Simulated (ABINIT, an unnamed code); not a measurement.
**CsPbCl3 (Pm-3m): changed settings of a GW run in ABINIT**

A base run on CsPbCl3 (Pm-3m), then changed inputs.

Method: PBE and many-body steps on it, plane waves, in ABINIT 10.8.3.

### 1. The starting structure

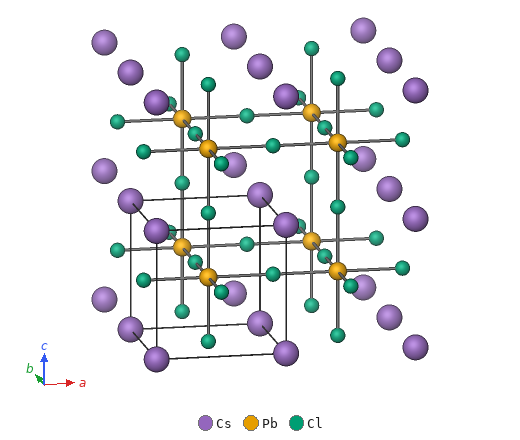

The starting structure, seen slightly off an axis (caesium purple, lead orange, chlorine teal). 2×2×2 cells are drawn. Some periodic images of atoms are drawn too.

The cell and positions come from the Crystallography Open Database and are kept as given unless a step says otherwise. Spin-orbit coupling is left out unless a step names it.

### 2. Screening, 2×2×2 mesh, 240 bands, screening to 141.5 eV

This step: ABINIT 10.8.3; RPA screening on PBE, plane waves, norm-conserving pseudopotentials.

The RPA dielectric matrix is built and inverted for each q.

Contents of run.abi:

```
acell 3*1.0 Angstrom
rprim 
  5.605000000000 0.000000000000 0.000000000000
  0.000000000000 5.605000000000 0.000000000000
  0.000000000000 0.000000000000 5.605000000000
ntypat 3
znucl 55 82 17
natom 5
typat 1 2 3 3 3
xred 
  0.000000000000 0.000000000000 0.000000000000
  0.500000000000 0.500000000000 0.500000000000
  0.500000000000 0.500000000000 0.000000000000
  0.000000000000 0.500000000000 0.500000000000
  0.500000000000 0.000000000000 0.500000000000
pp_dirpath "pseudos"
pseudos "Cs.upf, Pb.upf, Cl.upf"
ecut 32
ngkpt 2 2 2
nshiftk 1
shiftk 0 0 0
kptopt 1
chksymbreak 0
istwfk *1
occopt 1
irdwfk 1
optdriver 3
nband 240
ecuteps 5.2
inclvkb 2
awtr 1
symchi 1
indata_prefix "in"
outdata_prefix "out"
tmpdata_prefix "tmp"
```

On the command line:

```bash
$ OMP_NUM_THREADS=1 mpirun -n 4 abinit run.abi > log
```

What it wrote:

```text
.Version 10.8.3 of ABINIT. v10.8.2 released Aug 2026.

 Symmetries : space group Pm -3 m (#221); Bravais cP (primitive cubic)
[... echo of the input left out ...]
== DATASET  1 ==================================================================
-   mpi_nproc: 4, omp_nthreads: 1 (-1 if OMP is not activated)

--- !DatasetInfo
iteration_state: {dtset: 1, }
dimensions: {natom: 5, nkpt: 4, mband: 240, nsppol: 1, nspinor: 1, nspden: 1, mpw: 10280, }
cutoff_energies: {ecut:  32.0, pawecutdg:  -1.0, }
electrons: {nelect:   5.20000000E+01, charge:   0.00000000E+00, occopt:   1.00000000E+00, tsmear:   1.00000000E-02, }

 SCREENING: Calculation of the susceptibility and dielectric matrices

 Based on a program developped by R.W. Godby, V. Olevano, G. Onida, and L. Reining.
 Incorporated in ABINIT by V. Olevano, G.-M. Rignanese, and M. Torrent.
.Using double precision arithmetic ; gwpc =  8

[... cell and pseudopotentials left out ...]
--------------------------------------------------------------------------------

 ==== K-mesh for the wavefunctions ====
 Number of points in the irreducible wedge :     4
[... list of points left out ...]
 Together with 48 symmetry operations and time-reversal symmetry
 yields     8 points in the full Brillouin Zone.

 ==== Q-mesh for the screening function ====
 Number of points in the irreducible wedge :     4
[... list of points left out ...]
 Together with 48 symmetry operations and time-reversal symmetry
 yields     8 points in the full Brillouin Zone.

 setmesh: FFT mesh size selected  =    40x   40x   40
          total number of points  =        64000

 vcoul_init : cutoff-mode = AUXILIARY_FUNCTION
 q-points for optical limit:   1
     1)      0.000010    0.000020    0.000030

- screening: taking advantage of time-reversal symmetry
- Maximum band index for partially occupied states nbvw = 26
- Remaining bands to be divided among processors   nbcw = 214
- Number of bands treated by each node ~53

 Number of electrons calculated from density =   52.0000; Expected =   52.0000
 average of density, n =  0.043760
 r_s =    1.7604
 omega_plasma =   20.1788 [eV]

 calculating chi0 at frequencies [eV] :
  1    0.000000E+00    0.000000E+00
  2    0.000000E+00    2.017881E+01

--------------------------------------------------------------------------------
  q-point number  1        q = ( 0.000000, 0.000000, 0.000000) [r.l.u.]
--------------------------------------------------------------------------------
[... chi0 elements left out ...]
 For q-point:  0.000010 0.000020 0.000030
  dielectric constant =   7.2238
  dielectric constant without local fields =   8.2198

  Average fulfillment of the sum rule on Im[epsilon] for q-point    1 :     72.24  [%]
[... wings left out ...]
  q-point number  2        q = ( 0.500000, 0.000000, 0.000000) [r.l.u.]
--------------------------------------------------------------------------------
[... chi0 elements left out ...]
  Average fulfillment of the sum rule on Im[epsilon] for q-point    2 :     77.65  [%]

 [... 2 further q-points ...]
```

It took 3.2 min on 4 MPI ranks of Arm Neoverse N1, shared host; peak memory 2.3 GiB.

Numbers from this step:

```
ε∞ with local fields, on this mesh, along the program's q direction : 7.224
the same without local fields                                       : 8.220
plasma frequency                                                    : 20.18 eV
plane waves in the screening matrix                                 : 691
```

Local fields lower ε∞ by 12 %. On a Γ-centred mesh this coarse the value itself is usually too large, while a short band sum pulls it down.

### 3. Base

The self-energy is evaluated for the states that the input lists, and the levels follow from it, in one-shot runs by the linearised quasiparticle equation.

This step: G0W0 on PBE, plane waves, norm-conserving pseudopotentials.

Changes to run.abi since step 2:

```diff
@@ -26,8 +26,17 @@
 irdwfk 1
-optdriver 3
+optdriver 4
 nband 240
+gwcalctyp 0
+ecutsigx 32
+symsigma 1
+nkptgw 2
+kptgw 
+  0.5000000000 0.5000000000 0.5000000000
+  0.0000000000 0.0000000000 0.0000000000
+bdgw 
+  23 29
+  24 29
 ecuteps 5.2
-inclvkb 2
-awtr 1
-symchi 1
+irdscr 1
+ppmodel 1
 indata_prefix "in"
```

What it wrote:

```text
.Version 10.8.3 of ABINIT. v10.8.2 released Aug 2026.

 Symmetries : space group Pm -3 m (#221); Bravais cP (primitive cubic)
[... echo of the input left out ...]
== DATASET  1 ==================================================================
-   mpi_nproc: 4, omp_nthreads: 1 (-1 if OMP is not activated)

--- !DatasetInfo
iteration_state: {dtset: 1, }
dimensions: {natom: 5, nkpt: 4, mband: 240, nsppol: 1, nspinor: 1, nspden: 1, mpw: 10280, }
cutoff_energies: {ecut:  32.0, pawecutdg:  -1.0, }
electrons: {nelect:   5.20000000E+01, charge:   0.00000000E+00, occopt:   1.00000000E+00, tsmear:   1.00000000E-02, }

 SIGMA: Calculation of the GW corrections

 Based on a program developped by R.W. Godby, V. Olevano, G. Onida, and L. Reining.
 Incorporated in ABINIT by V. Olevano, G.-M. Rignanese, and M. Torrent.
.Using double precision arithmetic ; gwpc =  8

[... cell and pseudopotentials left out ...]
--------------------------------------------------------------------------------

 ==== K-mesh for the wavefunctions ====
 Number of points in the irreducible wedge :     4
[... list of points left out ...]
 Together with 48 symmetry operations and time-reversal symmetry
 yields     8 points in the full Brillouin Zone.

 ==== Q-mesh for screening function ====
 Number of points in the irreducible wedge :     4
[... list of points left out ...]
 Together with 48 symmetry operations and time-reversal symmetry
 yields     8 points in the full Brillouin Zone.

 vcoul_init : cutoff-mode = AUXILIARY_FUNCTION
 q-points for optical limit:   1
     1)      0.000010    0.000020    0.000030
 setmesh: FFT mesh size selected  =    54x   54x   54
          total number of points  =       157464

 Number of electrons calculated from density =   52.0000; Expected =   52.0000
 average of density, n =  0.043760
 r_s =    1.7604
 omega_plasma =   20.1788 [eV]

 === KS Band Gaps ===
  >>>> For spin  1
   Minimum direct gap =   1.9318 [eV], located at k-point      :   0.5000  0.5000  0.5000
   Fundamental gap    =   1.9318 [eV], Top of valence bands at :   0.5000  0.5000  0.5000
                                       Bottom of conduction at :   0.5000  0.5000  0.5000
 SIGMA fundamental parameters:
 PLASMON POLE MODEL  1
 number of plane-waves for SigmaX                10251
 number of plane-waves for SigmaC and W            691
 number of plane-waves for wavefunctions         10251
 number of bands                                   240
 number of independent spin polarizations            1
 number of spinorial components                      1
 number of k-points in IBZ                           4
 number of q-points in IBZ                           4
 number of symmetry operations                      48
 number of k-points in BZ                            8
 number of q-points in BZ                            8
 number of frequencies for dSigma/dE                 9
 frequency step for dSigma/dE [eV]                0.25
 number of omega for Sigma on real axis              0
 max omega for Sigma on real axis  [eV]           0.00
 zcut for avoiding poles [eV]                     0.10

 EPSILON^-1 parameters (SCR file):
 dimension of the eps^-1 matrix on file            691
 dimension of the eps^-1 matrix used               691
 number of plane-waves for wavefunctions         10251
 number of bands                                   240
 number of q-points in IBZ                           4
 number of frequencies                               2
 number of real frequencies                          1
 number of imag frequencies                          1

 matrix elements of self-energy operator (all in [eV])

 Perturbative Calculation

--- !SelfEnergy_ee
iteration_state: {dtset: 1, }
kpoint     : [   0.500,    0.500,    0.500, ]
spin       : 1
KS_gap     :    1.932
QP_gap     :    3.212
Delta_QP_KS:    1.280
data: !SigmaeeData |
     Band     E0 <VxcDFT>   SigX SigC(E0)      Z dSigC/dE  Sig(E)    E-E0       E
       23   0.573 -14.257 -18.504   2.908   0.772  -0.296 -15.290  -1.033  -0.460
       24   0.573 -14.257 -18.504   2.908   0.772  -0.296 -15.290  -1.033  -0.460
       25   0.573 -14.257 -18.504   2.908   0.772  -0.296 -15.290  -1.033  -0.460
       26   2.787 -15.725 -17.975   1.562   0.792  -0.263 -16.270  -0.545   2.243
       27   4.719 -10.379  -6.296  -3.188   0.821  -0.217  -9.644   0.736   5.455
       28   4.719 -10.379  -6.296  -3.188   0.821  -0.217  -9.644   0.736   5.455
[...]
--- !SelfEnergy_ee
iteration_state: {dtset: 1, }
kpoint     : [   0.000,    0.000,    0.000, ]
spin       : 1
KS_gap     :    5.879
QP_gap     :    7.175
Delta_QP_KS:    1.296
data: !SigmaeeData |
     Band     E0 <VxcDFT>   SigX SigC(E0)      Z dSigC/dE  Sig(E)    E-E0       E
[...]
27   6.131  -6.348  -2.686  -3.347   0.843  -0.187  -6.083   0.265   6.396
       28   7.070  -6.633  -2.878  -3.243   0.843  -0.186  -6.201   0.432   7.502
       29   7.070  -6.633  -2.878  -3.243   0.843  -0.186  -6.201   0.432   7.502

== END DATASET(S) ==============================================================
================================================================================

 -outvars: echo values of variables after computation  --------
           etotal      0.0000000000E+00
            nband         240
             nkpt           4
          spgroup         221
 [... the other variables as echoed above ...]

 Calculation completed.
```

It took 2.2 min on 4 MPI ranks; peak memory 2.2 GiB; 8.8 min of CPU time.

Numbers from this step:

```yaml
g0w0_gap_on_the_points_computed: 3.212 eV
starting_gap_on_the_mesh: 1.932 eV
k_of_the_valence_top: 0.5, 0.5, 0.5
k_of_the_conduction_bottom: 0.5, 0.5, 0.5
z_at_the_valence_top: 0.792
z_at_the_conduction_bottom: 0.821
least_direct_g0w0_gap_on_the_computed_points: 3.212 eV
```

The gap on the mesh goes from 1.93 eV to 3.21 eV, a correction of +1.28 eV.

### 4. Exchange cutoff

Changes to run.abi since step 3:

```diff
@@ -29,3 +29,3 @@
 gwcalctyp 0
-ecutsigx 32
+ecutsigx 64
 symsigma 1
```

What it wrote:

```text
.Version 10.8.3 of ABINIT. v10.8.2 released Aug 2026.

 Symmetries : space group Pm -3 m (#221); Bravais cP (primitive cubic)
[... echo of the input left out ...]
== DATASET  1 ==================================================================
-   mpi_nproc: 4, omp_nthreads: 1 (-1 if OMP is not activated)

--- !DatasetInfo
iteration_state: {dtset: 1, }
dimensions: {natom: 5, nkpt: 4, mband: 240, nsppol: 1, nspinor: 1, nspden: 1, mpw: 10280, }
cutoff_energies: {ecut:  32.0, pawecutdg:  -1.0, }
electrons: {nelect:   5.20000000E+01, charge:   0.00000000E+00, occopt:   1.00000000E+00, tsmear:   1.00000000E-02, }

 SIGMA: Calculation of the GW corrections

 Based on a program developped by R.W. Godby, V. Olevano, G. Onida, and L. Reining.
 Incorporated in ABINIT by V. Olevano, G.-M. Rignanese, and M. Torrent.
.Using double precision arithmetic ; gwpc =  8

[... cell and pseudopotentials left out ...]
--------------------------------------------------------------------------------

 ==== K-mesh for the wavefunctions ====
 Number of points in the irreducible wedge :     4
[... list of points left out ...]
 Together with 48 symmetry operations and time-reversal symmetry
 yields     8 points in the full Brillouin Zone.

 ==== Q-mesh for screening function ====
 Number of points in the irreducible wedge :     4
[... list of points left out ...]
 Together with 48 symmetry operations and time-reversal symmetry
 yields     8 points in the full Brillouin Zone.

 vcoul_init : cutoff-mode = AUXILIARY_FUNCTION
 q-points for optical limit:   1
     1)      0.000010    0.000020    0.000030
 setmesh: FFT mesh size selected  =    72x   72x   72
          total number of points  =       373248

 Number of electrons calculated from density =   52.0000; Expected =   52.0000
[...]
number of omega for Sigma on real axis              0
 max omega for Sigma on real axis  [eV]           0.00
 zcut for avoiding poles [eV]                     0.10

 EPSILON^-1 parameters (SCR file):
 dimension of the eps^-1 matrix on file            691
 dimension of the eps^-1 matrix used               691
 number of plane-waves for wavefunctions         10251
 number of bands                                   240
 number of q-points in IBZ                           4
 number of frequencies                               2
 number of real frequencies                          1
 number of imag frequencies                          1

 matrix elements of self-energy operator (all in [eV])

 Perturbative Calculation

--- !SelfEnergy_ee
iteration_state: {dtset: 1, }
kpoint     : [   0.500,    0.500,    0.500, ]
spin       : 1
KS_gap     :    1.932
QP_gap     :    3.212
Delta_QP_KS:    1.280
data: !SigmaeeData |
     Band     E0 <VxcDFT>   SigX SigC(E0)      Z dSigC/dE  Sig(E)    E-E0       E
       23   0.573 -14.257 -18.504   2.908   0.772  -0.296 -15.290  -1.033  -0.460
       24   0.573 -14.257 -18.504   2.908   0.772  -0.296 -15.290  -1.033  -0.460
       25   0.573 -14.257 -18.504   2.908   0.772  -0.296 -15.290  -1.033  -0.460
[...]
--- !SelfEnergy_ee
iteration_state: {dtset: 1, }
kpoint     : [   0.000,    0.000,    0.000, ]
spin       : 1
KS_gap     :    5.879
QP_gap     :    7.175
Delta_QP_KS:    1.296
data: !SigmaeeData |
     Band     E0 <VxcDFT>   SigX SigC(E0)      Z dSigC/dE  Sig(E)    E-E0       E
[...]
28   7.070  -6.633  -2.878  -3.243   0.843  -0.186  -6.201   0.432   7.502
       29   7.070  -6.633  -2.878  -3.243   0.843  -0.186  -6.201   0.432   7.502

== END DATASET(S) ==============================================================
================================================================================

 -outvars: echo values of variables after computation  --------
           etotal      0.0000000000E+00
            nband         240
             nkpt           4
          spgroup         221
 [... the other variables as echoed above ...]

 Calculation completed.
```

Elapsed: 2.3 min, on 4 MPI ranks; peak memory 2.5 GiB; 9.1 min of CPU time.

This step gave:

| Property | Result |
| --- | --- |
| G0W0 gap on the points computed | 3.212 eV |
| starting gap on the mesh | 1.932 eV |
| k of the valence top | 0.5, 0.5, 0.5 |
| k of the conduction bottom | 0.5, 0.5, 0.5 |
| Z at the valence top | 0.792 |
| Z at the conduction bottom | 0.821 |
| least direct G0W0 gap on the computed points | 3.212 eV |

[end of part 1 of 2]

[Paths, hosts, dates, memory and timing lines, banners, echoed tables and standing remarks are left out of the program output.]

[Logs are printed without paths, hosts, clocks, repeated set-up lines and the standing remarks that a program may print on its own settings, such as how far it seeks lower states.]

[Runs of the session that timed out or met a known fault of the program may be left out.]

[Hosts, paths, dates, database ids (printed as entryN), source tags and the programs' standing remarks are cut or masked in the printed files.]

[G0W0 gaps are taken among the corrected bands and points alone; a level outside them can change the order at an edge.]

[Where the unnamed code stands beside ABINIT at settings called matched, ABINIT's density can come from a denser mesh and the files from another edition; pairs whose starting gaps differed by over 0.03 eV were left out, so agreement reads better than it is.]
